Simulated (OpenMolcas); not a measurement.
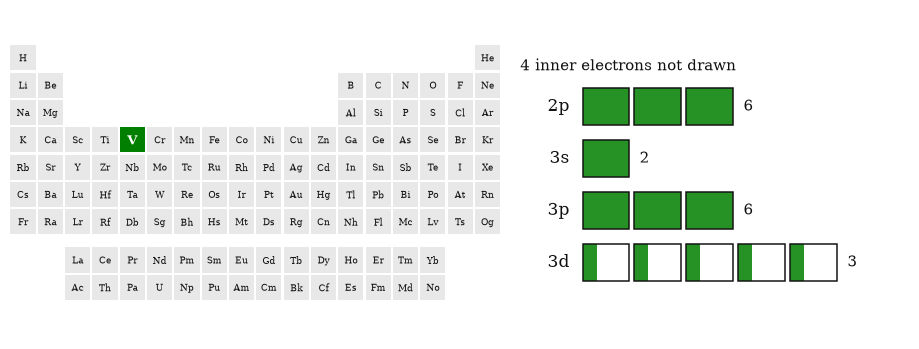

Left, the place of vanadium in the periodic table; right, the outer shells of the leading configuration of the lowest level: a box for each of the 2l + 1 orbitals, shaded by the share of the shell that is filled, with the electron count at the right.

Multiconfigurational calculation for V²⁺ (part 1 of 2)

V²⁺, among 6 point charges of −1 e at 2 Å, tetragonal octahedron (D4h), axial distortion 0.86, whose field is part of the energies. Computed at this level: state-averaged CASSCF, active space 3 electrons in the shell 3d, basis ANO-RCC-VTZP, DKH2 scalar Hamiltonian, spin-orbit coupling by RASSI with atomic mean-field integrals (OpenMolcas).

### Input file
```
&GATEWAY
Coord
1

V 0.0 0.0 0.0
Basis=ANO-RCC-VTZP
Group=XYZ
NoMove
AngMom=0.0 0.0 0.0
AMFI
XField
3 Angstrom 0
2.000000 0.000000 0.000000 -1.000000
0.000000 2.000000 0.000000 -1.000000
0.000000 0.000000 1.720000 -1.000000
&SEWARD
&RASSCF
FileOrb=start.orb
Symmetry=1
Spin=4
nActEl=3 0 0
Inactive=3 6
Ras2=5 0
CIRoot=10 10 1
SDav=10
CIMx=300
Iter=120 100
PrWF=0.3
OrbListing=Nothing
MaxOrb=0
SupSym
1
15 4 5 6 7 8 12 13 14 15 16 17 18 19 20 21
0
LevShft=1.5
>>> COPY $Project.JobIph JOB001
&RASSCF
FileOrb=start.orb
Symmetry=1
Spin=2
nActEl=3 0 0
Inactive=3 6
Ras2=5 0
CIRoot=40 40 1
SDav=40
CIMx=300
Iter=120 100
PrWF=0.3
OrbListing=Nothing
MaxOrb=0
SupSym
1
15 4 5 6 7 8 12 13 14 15 16 17 18 19 20 21
0
>>> COPY $Project.JobIph JOB002
&RASSI
NrOfJobIphs=2 10 40
1 2 3 4 5 6 7 8 9 10
1 2 3 4 5 6 7 8 9 10 11 12 13 14 15 16 17 18 19 20 21 22 23 24 25 26 27
28 29 30 31 32 33 34 35 36 37 38 39 40
IphNames
JOB001
JOB002
EJob
SpinOrbit
DIPRint=1.0
SOCoupling=1000.0
Subsets=2
Property=9
'ANGMOM' 1 'ANGMOM' 2 'ANGMOM' 3 'MLTPL  1' 1 'MLTPL  1' 2 'MLTPL  1' 3
'AMFI' 1 'AMFI' 2 'AMFI' 3
SOProperty=3
'ANGMOM' 1 'ANGMOM' 2 'ANGMOM' 3
```

The file start.orb holds starting orbitals from an earlier step. A driver script formed the levels outside the program, from RASSI's spin-orbit matrix and the active-space energies, averaged over the components of each term or state.

Command:
```bash
OMP_NUM_THREADS=1 MOLCAS_MEM=1689 MOLCAS_PROJECT=a pymolcas a.inp > a.log  # once for each step of the input, in one work folder
```

### The program's output (extracts)
```
--- SEWARD ---
Basis set label: V.ANO-RCC...6S5P3D2F1G.

      Electronic valence basis set:
      ------------------
      Associated Effective Charge  23.000000 au
      Associated Actual Charge     23.000000 au
      Nuclear Model: Point charge

      Shell  nPrim  nBasis  Cartesian Spherical Contaminant
         s      21       6        X
         p      15       5        X
         d      10       3                 X
         f       6       2                 X
         g       4       1                 X
                  Relativistic Douglas-Kroll-Hess integrals:
                    - DKH order of Hamiltonian: 2
                    - DKH order of Properties : 0
                  Atomic mean-field integrals
--- RASSCF ---
Wave function specifications:
      -----------------------------

      Number of closed shell electrons          18
      Number of electrons in active shells       3
      Max number of holes in RAS1 space          0
      Max nr of electrons in RAS3 space          0
      Number of inactive orbitals                9
      Number of active orbitals                  5
      Number of secondary orbitals              45
      Spin quantum number                      1.5
      State symmetry                             1
Orbital specifications:
      -----------------------

      Symmetry species                           1   2
                                                ag  au
      Frozen orbitals                            0   0
      Inactive orbitals                          3   6
      Active orbitals                            5   0
      RAS1 orbitals                              0   0
      RAS2 orbitals                              5   0
      RAS3 orbitals                              0   0
      Secondary orbitals                        22  23
      Deleted orbitals                           0   0
      Number of basis functions                 30  29
      Number of CSFs                            10
      Number of root(s) required                10
      Iter CI   SX   CI       RASSCF       Energy    max ROT     max BLB   max BLB  Level Ln srch  Step   QN
          iter iter root      energy       change     param      element    value   shift minimum  type update
 Nr of preliminary CI iterations:   1
        1   1   10    0  -950.71699803    0.00E+00  -9.12E-02    6  12 2 -1.37E-01*  0.90   0.00    SX    NO
        2   1   10    0  -950.75117766   -3.42E-02* -3.42E-02    3  11 1 -4.87E-02*  0.95   0.00    SX    NO
        3   1    9    0  -950.75568643   -4.51E-03* -2.23E-02    6  14 1  1.85E-02*  0.96   0.00    SX    NO
        4   1    9    0  -950.75698922   -1.30E-03* -1.28E-02    6  14 1  1.03E-02*  0.96   0.00    SX    NO
        5   1    8    0  -950.75741632   -4.27E-04* -1.65E-02    6  14 1  5.99E-03*  0.97   2.36    LS   YES
        6   1    7    0  -950.75762846   -2.12E-04*  1.27E-03    6  15 2  1.64E-03*  0.97   1.05    QN   YES
        7   1    7    0  -950.75763120   -2.74E-06*  2.81E-04    6   9 2 -3.43E-04*  0.97   1.18    QN   YES
        8   1    6    0  -950.75763148   -2.79E-07*  1.28E-04    4  12 1 -6.62E-05   0.97   1.21    QN   YES
        9   1    5    0  -950.75763151   -2.80E-08*  8.38E-05    5  14 2 -3.49E-05   0.97   1.36    QN   YES
       10   1    5    0  -950.75763152   -6.88E-09   3.82E-05    6   9 2  2.27E-05   0.97   1.39    QN   YES
      Convergence after 10 iterations
       11   1    5    0  -950.75763152   -1.36E-09   3.82E-05    6   9 2  7.63E-06   0.97   1.39    QN   YES
      Natural orbitals and occupation numbers for root  1
      sym 1:   1.000000   1.000000   0.000000   0.000000   1.000000
      Natural orbitals and occupation numbers for root  2
      sym 1:  -0.000000   1.000000   0.000000   1.000000   1.000000
      Natural orbitals and occupation numbers for root  3
      sym 1:   1.000000   0.643940   0.356060   0.643940   0.356060
::    RASSCF root number  1 Total energy:   -950.80725708
::    RASSCF root number  2 Total energy:   -950.78738565
::    RASSCF root number  3 Total energy:   -950.78451102
::    RASSCF root number  4 Total energy:   -950.78451102
::    RASSCF root number  5 Total energy:   -950.76421683
::    RASSCF root number  6 Total energy:   -950.76235682
::    RASSCF root number  7 Total energy:   -950.76235682
::    RASSCF root number  8 Total energy:   -950.71344363
::    RASSCF root number  9 Total energy:   -950.71344363
::    RASSCF root number 10 Total energy:   -950.69683268
--- RASSCF ---
Wave function specifications:
      -----------------------------

      Number of closed shell electrons          18
      Number of electrons in active shells       3
      Max number of holes in RAS1 space          0
      Max nr of electrons in RAS3 space          0
      Number of inactive orbitals                9
      Number of active orbitals                  5
      Number of secondary orbitals              45
      Spin quantum number                      0.5
      State symmetry                             1
Orbital specifications:
      -----------------------

      Symmetry species                           1   2
                                                ag  au
      Frozen orbitals                            0   0
      Inactive orbitals                          3   6
      Active orbitals                            5   0
      RAS1 orbitals                              0   0
      RAS2 orbitals                              5   0
      RAS3 orbitals                              0   0
      Secondary orbitals                        22  23
      Deleted orbitals                           0   0
      Number of basis functions                 30  29
      Number of CSFs                            40
      Number of root(s) required                40
      Iter CI   SX   CI       RASSCF       Energy    max ROT     max BLB   max BLB  Level Ln srch  Step   QN
          iter iter root      energy       change     param      element    value   shift minimum  type update
 Nr of preliminary CI iterations:   1
        1   1   13    0  -950.66315447    0.00E+00   1.04E-01*   5  13 1 -1.07E-02*  0.00   0.00    SX    NO
        2   1   16    0  -950.65778967    5.36E-03*  1.61E-01*   4  10 2 -4.27E-02*  0.00   0.00    SX    NO
        3   1   18    0  -950.65418376    3.61E-03* -3.51E-01*   4  10 2  6.11E-02*  0.00   0.00    SX    NO
        4   1   13    0  -950.56351958    9.07E-02* -3.23E-01*   4  10 2 -1.58E-01*  0.00   0.00    SX    NO
        5   1   20    0  -950.64083274   -7.73E-02*  1.14E-01*   4  10 2  1.71E-01*  0.01   0.69    QN   YES
        6   1   17    0  -950.65967530   -1.88E-02* -3.44E-02    4  10 2  4.90E-02*  0.00   0.91    QN   YES
        7   1   16    0  -950.66353473   -3.86E-03*  1.06E-02    6  12 2 -2.11E-02*  0.00   0.85    QN   YES
        8   1   16    0  -950.66419420   -6.59E-04* -1.28E-02    4  10 2 -1.22E-02*  0.00   1.56    QN   YES
        9   1   15    0  -950.66453427   -3.40E-04* -4.58E-03    5  18 1  2.56E-03*  0.00   1.02    QN   YES
       10   1   15    0  -950.66456291   -2.86E-05*  2.72E-03    4  17 1  8.49E-04*  0.00   0.99    QN   YES
       11   1   13    0  -950.66456651   -3.60E-06* -2.00E-03    4  17 1 -3.94E-04*  0.00   0.68    QN   YES
       12   1   11    0  -950.66456801   -1.51E-06* -3.63E-04    4  12 1  9.47E-05   0.00   0.79    QN   YES
       13   1    9    0  -950.66456820   -1.92E-07*  8.15E-05    5  11 2 -2.84E-05   0.00   0.87    QN   YES
       14   1    8    0  -950.66456821   -8.06E-09   1.66E-05    6  12 2  4.02E-06   0.00   0.90    QN   YES
      Convergence after 14 iterations
       15   1    8    0  -950.66456821   -2.12E-10   1.66E-05    6  14 1  1.62E-06   0.00   0.90    QN   YES
      Natural orbitals and occupation numbers for root  1
      sym 1:   0.906166   0.906166   0.032358   0.105217   1.050093
      Natural orbitals and occupation numbers for root  2
      sym 1:   0.964552   0.964552   0.062515   0.082104   0.926277
      Natural orbitals and occupation numbers for root  3
      sym 1:   0.445700   0.915667   0.112416   0.017912   1.508304
::    RASSCF root number  1 Total energy:   -950.73565731
::    RASSCF root number  2 Total energy:   -950.73346823
::    RASSCF root number  3 Total energy:   -950.73335709
::    RASSCF root number  4 Total energy:   -950.73335709
::    RASSCF root number  5 Total energy:   -950.73143918
::    RASSCF root number  6 Total energy:   -950.71950606
::    RASSCF root number  7 Total energy:   -950.71567242
::    RASSCF root number  8 Total energy:   -950.71518631
::    RASSCF root number  9 Total energy:   -950.71518631
::    RASSCF root number 10 Total energy:   -950.71428278
::    RASSCF root number 11 Total energy:   -950.71428278
::    RASSCF root number 12 Total energy:   -950.70467053
::    RASSCF root number 13 Total energy:   -950.70386945
::    RASSCF root number 14 Total energy:   -950.69925777
::    RASSCF root number 15 Total energy:   -950.69532229
::    RASSCF root number 16 Total energy:   -950.69345081
::    RASSCF root number 17 Total energy:   -950.69345081
::    RASSCF root number 18 Total energy:   -950.69240225
::    RASSCF root number 19 Total energy:   -950.69240225
::    RASSCF root number 20 Total energy:   -950.68412990
::    RASSCF root number 21 Total energy:   -950.67679475
::    RASSCF root number 22 Total energy:   -950.67679475
::    RASSCF root number 23 Total energy:   -950.67377647
::    RASSCF root number 24 Total energy:   -950.66505179
::    RASSCF root number 25 Total energy:   -950.66505179
::    RASSCF root number 26 Total energy:   -950.65982853
::    RASSCF root number 27 Total energy:   -950.65632887
::    RASSCF root number 28 Total energy:   -950.64868790
::    RASSCF root number 29 Total energy:   -950.63260642
::    RASSCF root number 30 Total energy:   -950.63260642
```

(Continued in part 2.) Outcome of the run: converged.

Cost: the OpenMolcas run behind this took 23 s on one thread of Arm Neoverse V1. The host was shared with other jobs.
